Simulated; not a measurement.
# Run report: Li₅Si (charge +1), single-point calculation

System: Li₅Si, charge +1, multiplicity 3.
Method: UKS r2SCAN-D4/def2-TZVP.

The geometry comes from this level: PBE-D4/def2-TZVP.

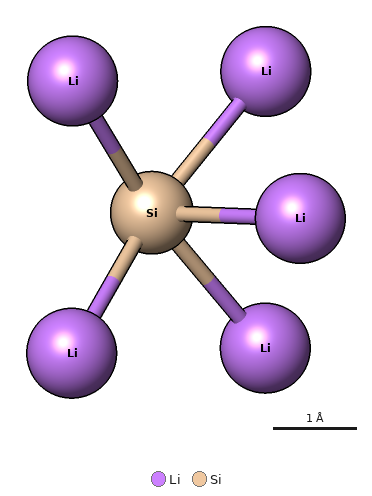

**Figure 1.** The input geometry (ball-and-stick view, seen at a tilt). Sticks mark near contacts. Bond lengths as drawn: Li–Si 2.40 to 2.48 Å.

### Input
```yaml
crystal:
  periodic: [false, false, false]
  atoms:
    - {symbol: Li, position_ang: [0.455606, 0.549149, 1.728549]}
    - {symbol: Li, position_ang: [-0.524204, -2.292744, 0.528224]}
    - {symbol: Li, position_ang: [0.346411, 2.102681, -1.096722]}
    - {symbol: Li, position_ang: [2.190976, -0.744748, -0.684649]}
    - {symbol: Li, position_ang: [-2.326170, 0.574475, 0.087992]}
    - {symbol: Si, position_ang: [-0.142630, -0.188803, -0.563394]}
basis:
  gaussian: {orbitals: def2-TZVP, initial_orbitals: start.molden}
total_charge: 1
magnetization: {spin_polarized: true, initial_magnetization: 2}
hamiltonian: {xc: r2scan, dispersion: d4}
scf: {omitted_lower_state_checks: [starts]}
output: {orbitals: {seedname: orbitals}}
```

Run on 4 threads of Intel Xeon, 31 GiB of memory available, shared host.

Command:
```bash
dft run in.yaml --threads 4 --pin off --events-out ev --progress --plain --max-ram 3916MiB
```

### What the program printed
```
Functional definition: r2SCAN
  name "r2SCAN"
  cite "Furness, Kaplan, Ning, Perdew & Sun, J. Phys. Chem. Lett. 11, 8208 (2020) doi:10.1021/acs.jpclett.0c02405"
  cite "Furness, Kaplan, Ning, Perdew & Sun, J. Phys. Chem. Lett. 11, 9248 (2020) doi:10.1021/acs.jpclett.0c03077"
  parent r2scan
  parameter k0 = 0.174
  parameter k1 = 0.065
  parameter a1 = 4.9479
  exchange = r2scan_x(k0 = k0, k1 = k1, a1 = a1)
  correlation = r2scan_c
these checks for a lower state are left out or cut short: starts
897 factors; their error is unknown
mean field evaluation 1: about -8894.3780 eV, gradient 4.0e0 eV
mean field evaluation 2: about -8894.4134 eV, gradient 6.1e-2 eV
mean field evaluation 4: about -8894.4067 eV, gradient 9.5e-4 eV
mean field evaluation 8: about -8894.4067 eV, gradient 3.8e-5 eV
mean field -8894.40672812 eV, -326.8634184130 hartree, gradient 1.1e-5 eV, S^2 2.024570; 0 other end points of the search recorded, 0 dependent functions left out
reference -8894.40676885 eV, -326.8634199097 hartree; 15, 13 occupied and 92, 94 virtual orbitals, 897 factors
Total energy: -8894.42867960 eV, -326.8642251150 hartree
Checks for a lower state left out: starts
```

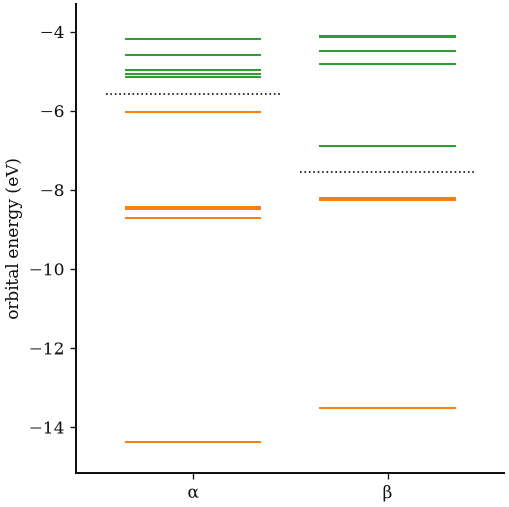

**Figure 2.** Orbital energies near the frontier for α and β spins; the dotted line parts filled from empty levels, and levels within 0.02 eV of each other stand side by side. α: highest filled −6.03 eV, lowest empty −5.15 eV, 0.88 eV apart; β: highest filled −8.20 eV, lowest empty −6.89 eV, 1.31 eV apart.

### Summary

```tsv
quantity	value
outcome	converged
total energy	−8894.4287 eV
mean-field energy	−8894.4068 eV
dispersion energy	−0.0219 eV
⟨S²⟩	2.025
SCF solution under orbital rotations	stable
HOMO (either spin)	−6.03 eV
LUMO (either spin)	−6.89 eV
wall time	1.6 s (CPU time 5.7 s)
peak memory	0.3 GiB
```
